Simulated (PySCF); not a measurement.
# F2 (fluorine) at revPBE/cc-pVTZ

What is the vertical ionisation energy of F2 (fluorine) at revPBE/cc-pVTZ? 

The results are computed with PySCF 2.14.0.

1 further run of the same task is left out (set aside as unsound or not needed). Runs told in other sessions of the task aren't counted.

**Measured values to compare with.**

NIST CCCBDB; in doubt, as an older value, an estimate or one at odds with other calculations quotes, for the gas: vertical ionisation energy 15.7 eV.

The runs below are set against these values where they give the same quantity.

## Step 1: The structure to begin with

The species is F2 (2 atoms), meant as a singlet with charge 0. As SMILES, `FF`. Geometry: relaxed at PBE0-D4/def2-TZVP.

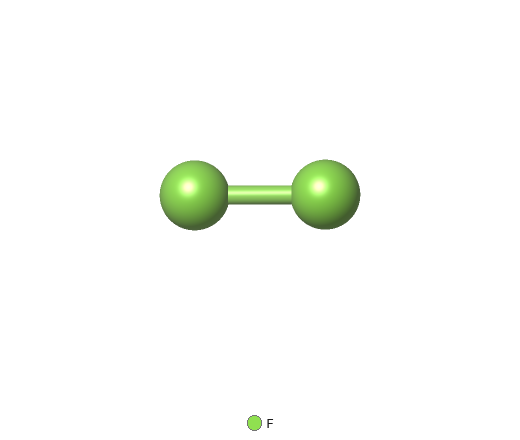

The structure, seen from a chosen angle (fluorine green).

## Step 2: The energy at revPBE/cc-pVTZ

The input, geometry.xyz:

```xyz
2
F2
F     -0.583900     0.212400    -0.295000
F      0.583900    -0.212400     0.295000
```

The input, job.py:

```python
from pyscf import gto, dft

molecule = gto.Mole()
molecule.atom = 'geometry.xyz'
molecule.charge = 0
molecule.spin = 0
molecule.max_memory = 1860
molecule.basis = 'cc-pvtz'
molecule.verbose = 3
molecule.build()

calc0 = dft.RKS(molecule)
calc0.xc = 'revpbe'
calc0.conv_tol = 1e-10
calc0.grids.level = 5
calc0.kernel()
if not calc0.converged:
    calc0 = calc0.newton().run(calc0.mo_coeff, calc0.mo_occ)

e_final = calc0.e_tot
print('E = %.10f Eh' % e_final)
```

On the command line:

```bash
$ OMP_NUM_THREADS=1 python job.py
```

Standard output:

```text
<dir> SyntaxWarning: invalid escape sequence '\W'
  S = {(paw_set(r)[0], bool(re.search(r"spin_orbit\W+true|paw_fr", str((r.get("files") or {}).get("input") or "")) or re.search("(?i)spin.orbit\W+(value\W+)?(true|yes)|value\W+spin-orbit", json.dumps(r.get("inputs"), default=str)))) for r in records}
converged SCF energy = -199.528142685448
E = -199.5281426854 Eh
```

Run time: 2.7 s. Hardware: 1 thread of Arm Neoverse V1, shared host; peak memory 0.28 GiB.

## Step 3: The doublet cation at the same level

The input, run.py:

```python
from pyscf import gto, dft

system = gto.M(
    atom='''
F     -1.103411     0.401378    -0.557469
F      1.103411    -0.401378     0.557469
''',
    charge=1,
    basis='cc-pvtz',
    unit='bohr',
    max_memory=1860,
    verbose=3,
    spin=1,
)

mf = dft.UKS(system, xc='revpbe')
mf.grids.level = 5
mf.conv_tol = 1e-10
mf.kernel()
if not mf.converged:
    mf = mf.newton().run(mf.mo_coeff, mf.mo_occ)

e_tot = mf.e_tot
print('E(%s) = %.9f' % ('REVPBE', e_tot))
```

On the command line:

```bash
$ OMP_NUM_THREADS=1 python run.py
```

Standard output:

```text
<dir> SyntaxWarning: invalid escape sequence '\W'
  S = {(paw_set(r)[0], bool(re.search(r"spin_orbit\W+true|paw_fr", str((r.get("files") or {}).get("input") or "")) or re.search("(?i)spin.orbit\W+(value\W+)?(true|yes)|value\W+spin-orbit", json.dumps(r.get("inputs"), default=str)))) for r in records}

WARN: HOMO -0.355212234261794 >= LUMO -0.355212234261792

converged SCF energy = -198.975824089396  <S^2> = 0.75138657  2S+1 = 2.0013861
E(REVPBE) = -198.975824089
```

Wall time 4.8 s (1 thread of Arm Neoverse V1, shared host); peak memory 0.29 GiB.

## Step 4: Outcome

Level: revPBE/cc-pVTZ.

```
                                          quantity          value
                          singlet F2: total energy  -199.52814 Eh
                         singlet F2: dipole moment         0.00 D
                           singlet F2: HOMO energy       -8.92 eV
                           singlet F2: LUMO energy       -4.68 eV
                         singlet F2: HOMO–LUMO gap        4.24 eV
                      doublet cation: total energy  -198.97582 Eh
doublet cation: HOMO energy (highest over α and β)      -21.57 eV
 doublet cation: LUMO energy (lowest over α and β)      -21.20 eV
                              doublet cation: ⟨S²⟩          0.751
vertical ionisation energy (to the doublet cation)      15.029 eV
```

What this shows: The vertical ionisation energy comes to 15.03 eV (1450 kJ/mol). The negative HOMO energy of the first species, 8.92 eV, lies 6.11 eV below that difference. The measured vertical value is 15.70 eV (NIST CCCBDB; in doubt, as an older value, an estimate or one at odds with other calculations): this level is 0.67 eV (4 %) too low.
